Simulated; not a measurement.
# Single-point calculation of Ir

- system: Ir (slab, 4 atoms in the cell)
- method: DFT, PBE, plane waves, PAW, no spin polarisation

The structure derives from an entry of the Crystallography Open Database. Figures and captions count atoms from 1; the log counts them from 0 in places.

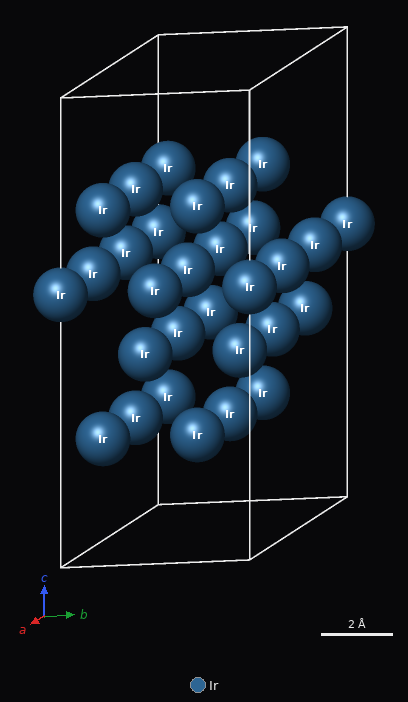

Figure 1. The structure (spheres-only view of the 3 × 2 repeat of the cell, with the vacuum cut short, seen slightly off an axis).

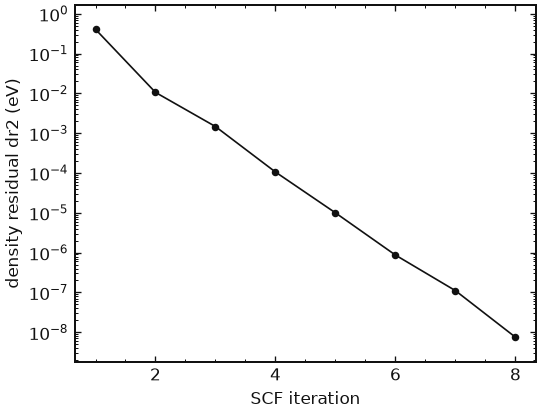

Figure 2. Convergence of the self-consistent field: density residual dr2 against the SCF iteration. The residual falls at every step.

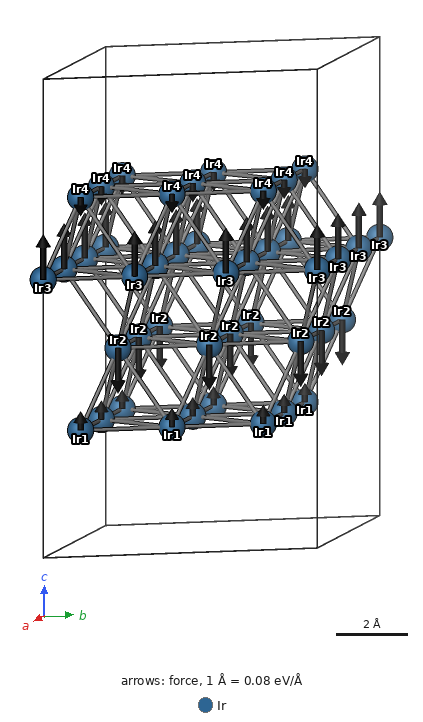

Figure 3. Forces on the atoms as black arrows (ball-and-stick view of the 3 × 3 repeat of the cell, with the vacuum cut short, seen slightly off an axis; atoms are numbered from 1 in the order of the input). The largest act on Ir2, Ir3 (0.10 eV/Å); Ir1, Ir4 (0.04 eV/Å). The geometry is not a stationary point of this energy.

The input and output of the run follow.

### Input
```yaml
crystal:
  lattice:
    - [2.7083818992, 0.0, 0.0]
    - [-1.3541909496, 2.3455275278, 0.0]
    - [0.0, 0.0, 21.6341536815]
  atoms:
    - { symbol: Ir, position: [0.6666666667, 0.3333333333, 0.346674065] }
    - { symbol: Ir, position: [0.3333333333, 0.6666666667, 0.448891355] }
    - { symbol: Ir, position: [0.0, 0.0, 0.551108645] }
    - { symbol: Ir, position: [0.6666666667, 0.3333333333, 0.653325935] }
basis:
  ecutwfc: 420
kpoints:
  mp_grid: { grid: [15, 15, 1] }
hamiltonian:
  xc: pbe
scf:
  occupations: { method: gaussian, width: 0.1 }
output:
  forces: true
  eigenvalues: true
  stress: true
efield:
  axis: 3
  dipole_correction: true
  ramp_width: 0.04
```

Run as:
```bash
dft run input.yaml --threads 1 --pin off --max-ram 2560MiB --backend cpu --events-out ev --progress --plain --runs-dir out
```

### What the program printed
```
Engine: dft, aarch64-unknown-linux-gnu
Pseudopotentials: kind: paw
Pseudopotential: Ir, paw, valence charge 17, recommended cutoff 420 eV (normal), Ir.paw
Functional definition: PBE
  parameter kappa = 0.804
  parameter beta = 0.06672455060314922
  exchange = pbe_x(kappa = kappa, mu = beta*pi^2/3)
  correlation = pbe_c(beta = beta)
Crystal: 4 atoms, lattice volume = 137.433 Å³
Basis set: ecut = 420 eV, 2719 PW (Γ), exchange–correlation on 40×40×300 points (8 copies of the dense FFT grid, shifted against one another)
Bands: 41, of which v1, the nominal top of the filled ones, is band 34 counted from 1 (33 counted from 0)
Symmetry: 6 space group operations
k-points: 27 of 225 (time reversal used)
Non-local potential: Ir, projectors of the file, l = 0: 3, l = 1: 2, l = 2: 2, l = 3: 1
PAW form: soft (Blöchl's): semilocal exchange-correlation on the pseudo side does not see the compensation charge
PAW one-centre angular grid: Ir, 590 points (default); XC on 64 Gauss nodes
Initial density: superposition of atomic densities (neutral atoms: chi_scale 0, normalization atom), corrected by the library's trained network
Initial wavefunctions: pseudopotential atomic-orbital guess
Functional: x = pbe(κ = 0.804, μ = 0.2195149727645171), c = pbe(β = 0.06672455060314922)
SCF iter   1: F=—  HF=-47739.478145 eV  |F-HF|=—  |Δ(HF+E_count)|=         —  Δρ=7.09e-3  dr2=4.07e-1  ethr=1.77e-3  p=0.000 e·Å  D=7.53e-14 V/Å  ΔV_dip=-0.00 eV  dr2_dipole=6.89e-7  V_vac-E_F(+/−)=5.15/5.15 eV  ⟨swp⟩=8.0  Hψ=5079  notcnv=0  defer=3
efield: sawtooth ramp at fractional position 0.9800 (placed from the atoms, in the widest stretch of the axis that holds none; the zero of the levels goes with the place), width 0.0400; the density the first Hamiltonian is built on has a dipole p = 0.000 e·Å; the dipole correction subtracts the counter field D = 7.53e-14 V/Å, which shifts the + side's vacuum level by -0.00 eV against the − side's; the planar-averaged density in the ramp window peaks in size at 5.2e-5 e/Å³
preconditioner: auto → LDOS  [metal: Δε(μ)=0.030 eV  Ē_g=6.346 eV  σ=0.100 eV  W_gap=0.17  n_scr=16 (ndim 8)  ℏωp=19.0 eV  f_vac=0.525  D(μ)=4.56/eV (n_scr^D=16)  β→1.0]
SCF iter   2: F=—  HF=-47739.474045 eV  |F-HF|=—  |Δ(HF+E_count)|=   4.10e-3  Δρ=2.34e-3  dr2=1.06e-2  ethr=5.99e-4  p=0.000 e·Å  D=5.40e-5 V/Å  ΔV_dip=-0.00 eV  dr2_dipole=1.95e-6  V_vac-E_F(+/−)=5.45/5.46 eV  ⟨swp⟩=1.6  Hψ=1359  notcnv=0  defer=16
SCF iter   3: F=—  HF=-47739.472421 eV  |F-HF|=—  |Δ(HF+E_count)|=   1.62e-3  Δρ=9.71e-4  dr2=1.47e-3  ethr=1.56e-5  p=0.000 e·Å  D=1.91e-5 V/Å  ΔV_dip=-0.00 eV  dr2_dipole=8.57e-9  V_vac-E_F(+/−)=5.48/5.48 eV  ⟨swp⟩=3.1  Hψ=2421  notcnv=0  defer=16
SCF iter   4: F=—  HF=-47739.472086 eV  |F-HF|=—  |Δ(HF+E_count)|=   3.35e-4  Δρ=1.85e-4  dr2=1.06e-4  ethr=2.16e-6  p=0.000 e·Å  D=3.97e-6 V/Å  ΔV_dip=-0.00 eV  dr2_dipole=6.25e-10  V_vac-E_F(+/−)=5.47/5.47 eV  ⟨swp⟩=2.1  Hψ=1730  notcnv=0  defer=16
SCF iter   5: F=—  HF=-47739.472070 eV  |F-HF|=—  |Δ(HF+E_count)|=   1.61e-5  Δρ=6.09e-5  dr2=1.00e-5  ethr=1.57e-7  p=0.000 e·Å  D=5.76e-6 V/Å  ΔV_dip=-0.00 eV  dr2_dipole=6.47e-10  V_vac-E_F(+/−)=5.47/5.47 eV  ⟨swp⟩=2.9  Hψ=2022  notcnv=0  defer=16
SCF iter   6: F=—  HF=-47739.472067 eV  |F-HF|=—  |Δ(HF+E_count)|=   3.07e-6  Δρ=2.34e-5  dr2=8.70e-7  ethr=1.47e-8  p=0.000 e·Å  D=2.58e-6 V/Å  ΔV_dip=-0.00 eV  dr2_dipole=2.72e-11  V_vac-E_F(+/−)=5.48/5.48 eV  ⟨swp⟩=2.2  Hψ=1652  notcnv=0  defer=15
SCF iter   7: F=—  HF=-47739.472067 eV  |F-HF|=—  |Δ(HF+E_count)|=   7.45e-7  Δρ=7.75e-6  dr2=1.11e-7  ethr=1.47e-10  p=0.000 e·Å  D=4.70e-8 V/Å  ΔV_dip=-0.00 eV  dr2_dipole=9.57e-12  V_vac-E_F(+/−)=5.48/5.48 eV  ⟨swp⟩=12.9  Hψ=5755  notcnv=0
SCF iter   8: F=-47739.472067 eV  HF=-47739.472067 eV  |F-HF|=3.42e-8  |Δ(HF+E_count)|=   1.62e-7  Δρ=2.10e-6  dr2=7.53e-9  ethr=1.47e-10  p=0.000 e·Å  D=3.94e-7 V/Å  ΔV_dip=-0.00 eV  dr2_dipole=5.17e-12  V_vac-E_F(+/−)=5.48/5.48 eV  ⟨swp⟩=6.3  Hψ=4226  notcnv=0
SCF 1 converged in 8 iterations: F = -47739.472067 eV  dr2 = 7.53e-9
  greatest PAW one-centre occupation: 1.000 electrons in one spin orbital (limit 2), on the Ir atom at site 1 (counted from 0), in its partial waves of l = 0
SCF converged after 8 iterations
Free energy (F): -47739.472067 eV
Harris-Foulkes:  -47739.472067 eV  (|F-HF|=3.42e-8)
Internal energy: -47739.449765 eV  (E = F + TS)
E sigma→0 (E₀):  -47739.460916 eV
Entropy (-TS):   -0.022303 eV (-5.576 meV/atom)
Fermi energy:    7.390163 eV
Dipole field:    D = -0.000003 V/Å  (p = -0.000003 e·Å, saw-weighted, corrected)
Work function:   Φ+ = 5.4777 eV   Φ− = 5.4776 eV
Levels:          The Fermi level and band energies are counted from a zero that moves with the ramp; work functions are not
--- Per-component energies (eV) ---
  E_band       = -1563.132804
  E_kinetic    = 2486.846016
  E_local      = -89555.401846  (includes V_loc(G=0)·N_el)
  E_nonlocal   = 291.618269
  E_hartree    = 43668.825247
  E_xc         = -1068.927154
  E_vxc        = -1196.308789  (∫ρ·V_xc dr)
  E_paw        = -36893.598541  (= ΣΔE_a)
  E_vpaw       = -927.530634  (= ΣTr[D̂ρ^β])
  E_aug_tail   = 0.000219  (compensation charges beyond the density's cutoff)
  E_efield     = 0.000000  (sawtooth field / dipole correction)
  E_vefield    = 0.000000  (∫n·V_field dr)
  E_ewald      = 33331.188024
  E_smearing   = -0.022303  (= −TS)
  E_closure    = 0.000000  (closes the sum)
  Σ components = -47739.472067   (vs F -47739.472067, Δ=0.00e0)
--- Forces (eV/Å), atoms counted from 1 ---
  atom   1  Ir    -0.00000000    -0.00000000     0.04380900
  atom   2  Ir     0.00000000    -0.00000000    -0.10449356
  atom   3  Ir     0.00000000     0.00000000     0.10448914
  atom   4  Ir     0.00000000     0.00000000    -0.04380090
  max |Σ_I F_I| component: 3.68e-6 eV/Å
--- Stress (GPa, compression-positive) ---
       -0.964134       0.000000       0.000000
        0.000000      -0.964134      -0.000000
        0.000000      -0.000000      -0.069174
  P = ⅓ Tr σ = -0.6658 GPa (-6.658 kbar)
--- Band table (eV; the first three rows and the last of 27) ---
  k-point 0: bands = ["-85.5713", "-85.5372", "-84.9631", "-84.9631", "-42.7249", "-42.3505", "-42.1367", "-42.1367", "-42.0799", "-42.0799", "-41.7151", "-41.6858", "-41.5588", "-41.5588", "-41.5586", "-41.5586", "-3.1933", "-1.7111", "-0.5110", "-0.4696", "3.2997", "3.4389", "3.5228", "3.5228", "3.6708", "3.6708", "4.2864", "4.2864", "4.2920", "4.4248", "4.4248", "6.1732", "6.1732", "6.5412", "6.5412", "6.6306", "7.4829", "7.4829", "7.5272", "8.1394", "8.1394"]
  k-point 1: bands = ["-85.5690", "-85.5355", "-84.9612", "-84.9611", "-42.7172", "-42.3532", "-42.1599", "-42.1444", "-42.1089", "-42.0855", "-41.7109", "-41.6850", "-41.5854", "-41.5848", "-41.5652", "-41.5650", "-3.0188", "-1.5394", "-0.3419", "-0.2900", "3.1727", "3.2337", "3.3953", "3.6637", "3.7812", "3.8017", "4.0767", "4.1691", "4.4076", "4.4743", "4.5583", "6.0075", "6.0498", "6.1586", "6.5795", "6.6097", "6.9096", "7.4821", "8.0529", "8.1515", "9.0791"]
  k-point 2: bands = ["-85.5624", "-85.5309", "-84.9557", "-84.9557", "-42.6953", "-42.3686", "-42.2196", "-42.1868", "-42.1659", "-42.1016", "-41.7011", "-41.6854", "-41.6601", "-41.6550", "-41.5833", "-41.5830", "-2.5211", "-1.0635", "0.1158", "0.2087", "2.7206", "2.9542", "3.0616", "3.7703", "3.8855", "3.9880", "4.0583", "4.0794", "4.3795", "4.7364", "4.9422", "5.5505", "5.6402", "5.8890", "6.1569", "6.5935", "7.2068", "7.4785", "8.1817", "8.9194", "10.3378"]
  k-point 26: bands = ["-85.5027", "-85.5027", "-84.9127", "-84.9127", "-42.6124", "-42.6105", "-42.6105", "-42.4963", "-42.3556", "-42.3556", "-41.9823", "-41.9823", "-41.9571", "-41.9571", "-41.6503", "-41.6481", "1.2900", "1.2900", "1.3041", "2.0092", "2.0092", "2.3434", "2.4240", "3.4339", "3.4339", "4.3622", "4.3622", "4.3927", "4.3927", "5.4836", "6.0068", "6.0068", "7.1874", "7.6661", "7.8011", "7.8011", "12.9903", "13.0845", "13.0845", "13.9041", "15.0672"]
```

### Key numbers

```csv
quantity,value
outcome,converged
electrons treated,68
free energy,−47739.4721 eV
Fermi energy,7.390 eV
gap on the k-point mesh,none (metallic)
largest force (length of the vector),0.104 eV/Å
hardware,"1 thread of Arm Neoverse V1, 112 GiB of memory available, shared host"
wall time,18 s
peak memory,0.38 GiB
```

### Remarks

Settings chosen away from the usual ones: hamiltonian.xc set to pbe (from pbesol). Spin–orbit coupling is left out, which matters for Ir.
